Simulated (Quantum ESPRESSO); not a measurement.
# ZnS: the gap against the share of exact exchange

Aim: the gap of ZnS for a series of mixing parameters, and the slope.

Main program and level: Quantum ESPRESSO 7.5; DFT PBE, scalar-relativistic, plane waves, PseudoDojo norm-conserving pseudopotentials, table sr-pbe-0.4.1-standard, in the first sound run; inputs show where later runs differ.

The database entry behind the starting cell differs from later determinations by our own check (about 0.1 % short), so it need not match the best structure at ambient conditions.

## (1) The structure

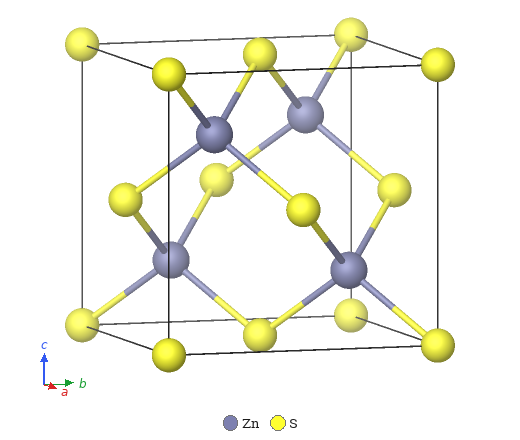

The starting structure, seen slightly off an axis (zinc blue, sulfur yellow). This picture shows the conventional cell, with its axes. Bonds to atoms that aren't drawn are left out. Some periodic images of atoms are drawn too.

## (2) Ground state

The semilocal ground state, on a finer mesh, as the point of departure.

Contents of scf.in:

```
&control
   calculation = 'scf'
   prefix = 'x'
   outdir = './tmp'
   pseudo_dir = './pseudo'
   tprnfor = .true.
   tstress = .true.
/
&system
   ibrav = 0
   nat = 2
   ntyp = 2
   ecutwfc = 84.0
   occupations = 'fixed'
   nbnd = 15
/
&electrons
   conv_thr = 1.0d-12
   mixing_beta = 0.7
   electron_maxstep = 100
/
ATOMIC_SPECIES
 Zn     65.3800  Zn.upf
 S      32.0600  S.upf
CELL_PARAMETERS angstrom
     0.000000000    2.702000000    2.702000000
     2.702000000    0.000000000    2.702000000
     2.702000000    2.702000000    0.000000000
ATOMIC_POSITIONS crystal
 Zn     0.750000000   0.750000000   0.750000000
 S      0.000000000   0.000000000   0.000000000
K_POINTS automatic
 10 10 10 0 0 0
```

Launch:

```sh
$ OMP_NUM_THREADS=1 mpirun -n 4 pw.x -nk 4 -in scf.in > scf.out
```

The program printed:

```text
Program PWSCF v.7.5

     This program is part of the open-source Quantum ESPRESSO suite
     for quantum simulation of materials; please cite
         "P. Giannozzi et al., J. Phys.:Condens. Matter 21 395502 (2009);
         "P. Giannozzi et al., J. Phys.:Condens. Matter 29 465901 (2017);
         "P. Giannozzi et al., J. Chem. Phys. 152 154105 (2020);
     in publications or presentations arising from this work. More details at

     Message from routine setup:
     using ibrav=0 with symmetry is DISCOURAGED, use correct ibrav instead

     G-vector sticks info
     --------------------
     sticks:   dense  smooth     PW     G-vecs:    dense   smooth      PW
     Sum        1201    1201    361                27581    27581    4477

     Using Slab Decomposition

     bravais-lattice index     =            0
     lattice parameter (alat)  =       7.2210  a.u.
     unit-cell volume          =     266.2457 (a.u.)^3
     number of atoms/cell      =            2
     number of atomic types    =            2
     number of electrons       =        26.00
     number of Kohn-Sham states=           15
     kinetic-energy cutoff     =      84.0000  Ry
     charge density cutoff     =     336.0000  Ry
     scf convergence threshold =      1.0E-12
     mixing beta               =       0.7000
     number of iterations used =            8  plain     mixing
     Exchange-correlation= PBE
                           (   1   4   3   4   0   0   0)

     celldm(1)=   7.221031  celldm(2)=   0.000000  celldm(3)=   0.000000
     celldm(4)=   0.000000  celldm(5)=   0.000000  celldm(6)=   0.000000

     crystal axes: (cart. coord. in units of alat)
               a(1) = (   0.000000   0.707107   0.707107 )
               a(2) = (   0.707107   0.000000   0.707107 )
               a(3) = (   0.707107   0.707107   0.000000 )

     reciprocal axes: (cart. coord. in units 2 pi/alat)
               b(1) = ( -0.707107  0.707107  0.707107 )
               b(2) = (  0.707107 -0.707107  0.707107 )
               b(3) = (  0.707107  0.707107 -0.707107 )

     PseudoPot. # 1 for Zn read from file:
     ./pseudo/Zn.upf
     Pseudo is Norm-conserving + core correction, Zval = 20.0
     Using radial grid of 1326 points,  6 beta functions with:
                l(1) =   0
                l(2) =   0
                l(3) =   1
                l(4) =   1
                l(5) =   2
                l(6) =   2

     PseudoPot. # 2 for S  read from file:
     ./pseudo/S.upf
     Pseudo is Norm-conserving + core correction, Zval =  6.0
     Using radial grid of 1146 points,  6 beta functions with:
                l(1) =   0
                l(2) =   0
                l(3) =   1
                l(4) =   1
                l(5) =   2
                l(6) =   2

     atomic species   valence    mass     pseudopotential
     Zn               20.00    65.38000     Zn( 1.00)
     S                 6.00    32.06000     S ( 1.00)

     24 Sym. Ops. (no inversion) found

   Cartesian axes

     site n.     atom                  positions (alat units)
         1        Zn     tau(   1) = (   1.0606602   1.0606602   1.0606602  )
         2        S      tau(   2) = (   0.0000000   0.0000000   0.0000000  )

     number of k points=    47
                       cart. coord. in units 2pi/alat
        k(    1) = (   0.0000000   0.0000000   0.0000000), wk =   0.0020000
        k(    2) = (   0.0707107   0.0707107  -0.0707107), wk =   0.0160000
        k(    3) = (   0.1414214   0.1414214  -0.1414214), wk =   0.0160000
        k(    4) = (   0.2121320   0.2121320  -0.2121320), wk =   0.0160000
        k(    5) = (   0.2828427   0.2828427  -0.2828427), wk =   0.0160000
        k(    6) = (  -0.3535534  -0.3535534   0.3535534), wk =   0.0080000
        k(    7) = (   0.1414214  -0.0000000   0.0000000), wk =   0.0120000
        k(    8) = (   0.2121320   0.0707107  -0.0707107), wk =   0.0480000
        k(    9) = (   0.2828427   0.1414214  -0.1414214), wk =   0.0480000
        k(   10) = (   0.3535534   0.2121320  -0.2121320), wk =   0.0480000
        k(   11) = (  -0.2828427  -0.4242641   0.4242641), wk =   0.0480000
        k(   12) = (  -0.2121320  -0.3535534   0.3535534), wk =   0.0480000
        k(   13) = (  -0.1414214  -0.2828427   0.2828427), wk =   0.0480000
        k(   14) = (  -0.0707107  -0.2121320   0.2121320), wk =   0.0480000
        k(   15) = (   0.0000000  -0.1414214   0.1414214), wk =   0.0240000
        k(   16) = (   0.2828427  -0.0000000   0.0000000), wk =   0.0120000
[...]
k(   40) = (   0.0000000  -0.2828427   0.4242641), wk =   0.0480000
        k(   41) = (  -0.1414214  -0.5656854   0.7071068), wk =   0.0480000
        k(   42) = (  -0.0707107  -0.4949747   0.6363961), wk =   0.0960000
        k(   43) = (   0.0000000  -0.4242641   0.5656854), wk =   0.0480000
        k(   44) = (  -0.7071068   0.1414214   0.0000000), wk =   0.0240000
        k(   45) = (  -0.1414214  -0.4242641   0.7071068), wk =   0.0480000
        k(   46) = (  -0.0707107  -0.3535534   0.6363961), wk =   0.0480000
        k(   47) = (  -0.7071068   0.2828427   0.0000000), wk =   0.0240000

     Dense  grid:    27581 G-vectors     FFT dimensions: (  45,  45,  45)

     Initial potential from superposition of free atoms

     starting charge      25.9998, renormalised to      26.0000
     Starting wfcs are   14 randomized atomic wfcs +    1 random wfcs

     per-process dynamical memory:    32.1 Mb

     Self-consistent Calculation

     iteration #  1     ecut=    84.00 Ry     beta= 0.70
     Davidson diagonalization with overlap
     ethr =  1.00E-02,  avg # of iterations =  5.0

     Threshold (ethr) on eigenvalues was too large:
     Diagonalizing with lowered threshold

     Davidson diagonalization with overlap
     ethr =  3.90E-04,  avg # of iterations =  1.7

     total energy              =    -440.23872996 Ry
     estimated scf accuracy    <       0.09873175 Ry

     iteration #  2     ecut=    84.00 Ry     beta= 0.70
     Davidson diagonalization with overlap
     ethr =  3.80E-04,  avg # of iterations =  2.2

     total energy              =    -440.26770600 Ry
     estimated scf accuracy    <       0.04543747 Ry

     iteration #  3     ecut=    84.00 Ry     beta= 0.70
     Davidson diagonalization with overlap
     ethr =  1.75E-04,  avg # of iterations =  2.0

     total energy              =    -440.27709757 Ry
     estimated scf accuracy    <       0.00053363 Ry

     iteration #  4     ecut=    84.00 Ry     beta= 0.70
     Davidson diagonalization with overlap
     ethr =  2.05E-06,  avg # of iterations =  4.0

     total energy              =    -440.27718112 Ry
[...]
k = 0.0707 0.0707-0.0707 (  3473 PWs)   bands (ev):

  -117.5895 -71.7515 -71.7515 -71.7515  -5.7589   0.9686   0.9825   0.9825
     1.4636   1.4636   6.5137   7.2054   7.2054  10.0259  13.5942

          k = 0.1414 0.1414-0.1414 (  3479 PWs)   bands (ev):

  -117.5895 -71.7515 -71.7515 -71.7515  -5.5504   0.9866   1.0165   1.0165
     1.4637   1.4637   5.1589   6.9700   6.9700  10.6785  13.8265

          k = 0.2121 0.2121-0.2121 (  3458 PWs)   bands (ev):

  -117.5895 -71.7516 -71.7515 -71.7515  -5.2674   1.0529   1.0529   1.0750
     1.4720   1.4720   3.8233   6.7068   6.7068  10.7723  14.3375

          k = 0.2828 0.2828-0.2828 (  3468 PWs)   bands (ev):

  -117.5895 -71.7516 -71.7515 -71.7515  -5.0124   1.0762   1.0762   1.3136
     1.4873   1.4873   2.6979   6.5103   6.5103  10.6663  14.2651

          k =-0.3536-0.3536 0.3536 (  3444 PWs)   bands (ev):

  -117.5895 -71.7517 -71.7515 -71.7515  -4.9075   1.0834   1.0834   1.4955
     1.4955   1.6695   2.0179   6.4382   6.4382  10.6130  14.2084

          k = 0.1414-0.0000 0.0000 (  3491 PWs)   bands (ev):

  -117.5895 -71.7515 -71.7515 -71.7515  -5.7337   0.9555   0.9938   0.9938
     1.4539   1.4720   6.5338   7.0308   7.0308  10.2671  13.1967

          k = 0.2121 0.0707-0.0707 (  3482 PWs)   bands (ev):

  -117.5895 -71.7515 -71.7515 -71.7515  -5.5693   0.9556   1.0267   1.0280
     1.4459   1.4785   5.5149   6.7456   6.8404  10.9589  13.0029

          k = 0.2828 0.1414-0.1414 (  3479 PWs)   bands (ev):

  -117.5895 -71.7516 -71.7515 -71.7515  -5.3096   1.0001   1.0676   1.0767
     1.4504   1.4871   4.2484   6.4730   6.5548  11.2387  13.4697

          k = 0.3536 0.2121-0.2121 (  3471 PWs)   bands (ev):

  -117.5895 -71.7516 -71.7515 -71.7515  -5.0412   1.0620   1.0948   1.2169
     1.4799   1.4971   3.0867   6.2427   6.3042  11.1732  13.8094

          k =-0.2828-0.4243 0.4243 (  3470 PWs)   bands (ev):

  -117.5895 -71.7517 -71.7515 -71.7515  -4.8816   1.0823   1.1039   1.4373
     1.4973   1.6327   2.2282   6.0115   6.2871  11.1074  13.8026

          k =-0.2121-0.3536 0.3536 (  3466 PWs)   bands (ev):

  -117.5895 -71.7516 -71.7515 -71.7515  -4.9167   1.0849   1.0968   1.4063
     1.4810   1.5441   2.4648   5.9273   6.4252  11.1349  13.9154

          k =-0.1414-0.2828 0.2828 (  3465 PWs)   bands (ev):

  -117.5895 -71.7516 -71.7515 -71.7515  -5.1264   1.0710   1.0734   1.1452
     1.4593   1.4980   3.4514   6.0202   6.6783  11.2299  14.1257

          k =-0.0707-0.2121 0.2121 (  3468 PWs)   bands (ev):

  -117.5895 -71.7516 -71.7515 -71.7515  -5.4041   1.0031   1.0360   1.0528
     1.4493   1.4820   4.6534   6.2919   6.9662  11.1944  13.6871

          k = 0.0000-0.1414 0.1414 (  3487 PWs)   bands (ev):

  -117.5895 -71.7515 -71.7515 -71.7515  -5.6389   0.9684   0.9995   1.0131
     1.4537   1.4716   5.8073   6.7395   7.1774  10.6523  13.3989

          k = 0.2828-0.0000 0.0000 (  3495 PWs)   bands (ev):

  -117.5895 -71.7515 -71.7515 -71.7515  -5.4555   0.9290   1.0657   1.0657
     1.4312   1.4908   5.3268   6.4103   6.4103  11.4867  12.2792

          k = 0.3536 0.0707-0.0707 (  3476 PWs)   bands (ev):

[...]
k = 0.4243 0.1414-0.1414 (  3466 PWs)   bands (ev):

[...]
k =-0.2121-0.4950 0.4950 (  3471 PWs)   bands (ev):

[...]
k =-0.1414-0.4243 0.4243 (  3473 PWs)   bands (ev):

[...]
k =-0.0707-0.3536 0.3536 (  3462 PWs)   bands (ev):

[...]
k = 0.0000-0.2828 0.2828 (  3467 PWs)   bands (ev):

[...]
k = 0.4243 0.0000-0.0000 (  3467 PWs)   bands (ev):

[...]
k = 0.4950 0.0707-0.0707 (  3460 PWs)   bands (ev):

[...]
k =-0.1414-0.5657 0.5657 (  3447 PWs)   bands (ev):

[...]
k =-0.0707-0.4950 0.4950 (  3466 PWs)   bands (ev):

[...]
k =-0.0000-0.4243 0.4243 (  3456 PWs)   bands (ev):

[...]
k = 0.5657-0.0000 0.0000 (  3447 PWs)   bands (ev):

[...]
k =-0.0707-0.6364 0.6364 (  3444 PWs)   bands (ev):

[...]
k = 0.0000-0.5657 0.5657 (  3456 PWs)   bands (ev):

[...]
k =-0.7071 0.0000 0.0000 (  3442 PWs)   bands (ev):

[...]
k = 0.2828 0.1414 0.0000 (  3466 PWs)   bands (ev):

[...]
k = 0.3536 0.2121-0.0707 (  3465 PWs)   bands (ev):

[...]
k =-0.2828-0.4243 0.5657 (  3457 PWs)   bands (ev):

[...]
k =-0.2121-0.3536 0.4950 (  3452 PWs)   bands (ev):

[...]
k = 0.4243 0.1414-0.0000 (  3463 PWs)   bands (ev):

[...]
k =-0.2121-0.4950 0.6364 (  3464 PWs)   bands (ev):

[...]
k =-0.1414-0.4243 0.5657 (  3462 PWs)   bands (ev):

[...]
k =-0.0707-0.3536 0.4950 (  3456 PWs)   bands (ev):

[...]
k = 0.0000-0.2828 0.4243 (  3461 PWs)   bands (ev):

  -117.5895 -71.7516 -71.7516 -71.7515  -4.9041   1.0946   1.1163   1.2568
     1.4665   1.5312   3.3499   4.8258   6.1407  12.4407  13.4465

          k =-0.1414-0.5657 0.7071 (  3453 PWs)   bands (ev):

  -117.5895 -71.7516 -71.7516 -71.7515  -4.7193   0.9889   1.2374   1.2863
     1.5210   1.5927   3.1254   4.9957   5.2344  11.4922  12.0170

          k =-0.0707-0.4950 0.6364 (  3444 PWs)   bands (ev):

  -117.5895 -71.7516 -71.7516 -71.7516  -4.6251   1.0476   1.2487   1.3397
     1.5005   1.7614   2.7833   4.5024   5.1670  11.7643  12.7780

          k = 0.0000-0.4243 0.5657 (  3456 PWs)   bands (ev):

  -117.5895 -71.7516 -71.7516 -71.7515  -4.6343   1.0842   1.2240   1.4025
     1.4656   1.8061   2.7081   4.1984   5.4078  12.0646  13.6359

          k =-0.7071 0.1414 0.0000 (  3448 PWs)   bands (ev):

  -117.5895 -71.7516 -71.7516 -71.7516  -4.5935   0.9942   1.2863   1.3228
     1.5225   1.7474   2.7406   4.8952   4.9076  11.2887  11.8933

          k =-0.1414-0.4243 0.7071 (  3449 PWs)   bands (ev):

  -117.5895 -71.7516 -71.7516 -71.7515  -4.6785   1.0911   1.1962   1.3580
     1.4800   1.6999   2.8952   4.4943   5.2704  12.7709  12.9955

          k =-0.0707-0.3536 0.6364 (  3454 PWs)   bands (ev):

  -117.5895 -71.7516 -71.7516 -71.7516  -4.6223   1.1016   1.2214   1.4211
     1.4315   1.8245   2.7098   4.3629   5.0666  12.8419  13.3371

          k =-0.7071 0.2828 0.0000 (  3438 PWs)   bands (ev):

  -117.5895 -71.7516 -71.7516 -71.7516  -4.5902   1.0849   1.2552   1.3724
     1.4635   1.8484   2.7241   4.6079   4.6379  12.6070  13.0271

     highest occupied, lowest unoccupied level (ev):     7.3024    9.4154

!    total energy              =    -440.27718682 Ry
     estimated scf accuracy    <          1.2E-13 Ry

     The total energy is the sum of the following terms:
     one-electron contribution =    -358.93615326 Ry
     hartree contribution      =     184.58950149 Ry
     xc contribution           =     -51.33522225 Ry
     ewald contribution        =    -214.59531280 Ry

     convergence has been achieved in  11 iterations

     Forces acting on atoms (cartesian axes, Ry/au):

     atom    1 type  1   force =     0.00000000    0.00000000   -0.00000000
     atom    2 type  2   force =    -0.00000000   -0.00000000    0.00000000

     Total force =     0.000000     Total SCF correction =     0.000000

     Computing stress (Cartesian axis) and pressure

          total   stress  (Ry/bohr**3)                   (kbar)     P=       17.55
   0.00011927   0.00000000   0.00000000           17.55        0.00        0.00
   0.00000000   0.00011927   0.00000000            0.00       17.55        0.00
   0.00000000   0.00000000   0.00011927            0.00        0.00       17.55

     Writing all to output data dir ./tmp/x.save/ :
     XML data file, charge density, pseudopotentials, collected wavefunctions

   JOB DONE.
```

Wall time 33 s (4 MPI ranks of Arm Neoverse N1, shared host); peak memory 0.08 GiB.

Numbers from this step:

```
free energy                  : -5990.2763 eV
energy per atom              : -2995.1381 eV
volume per atom              : 19.73 Å³
pressure                     : 1.755 GPa
gap on the ground-state mesh : 2.113 eV
```

At this level the gap is 2.11 eV on the k-mesh of the self-consistent run, which can miss the band edges.

(Part 1 of 3 ends here.)

[Launcher and loader lines and one remark on files are left out of these logs.]

[Logs are printed without paths, hosts, clocks, repeated set-up lines and the standing remarks that a program may print on its own settings, such as how far it seeks lower states.]

[Hosts, paths, dates, database ids (printed as entryN), source tags and the programs' standing remarks are cut or masked in the printed files.]
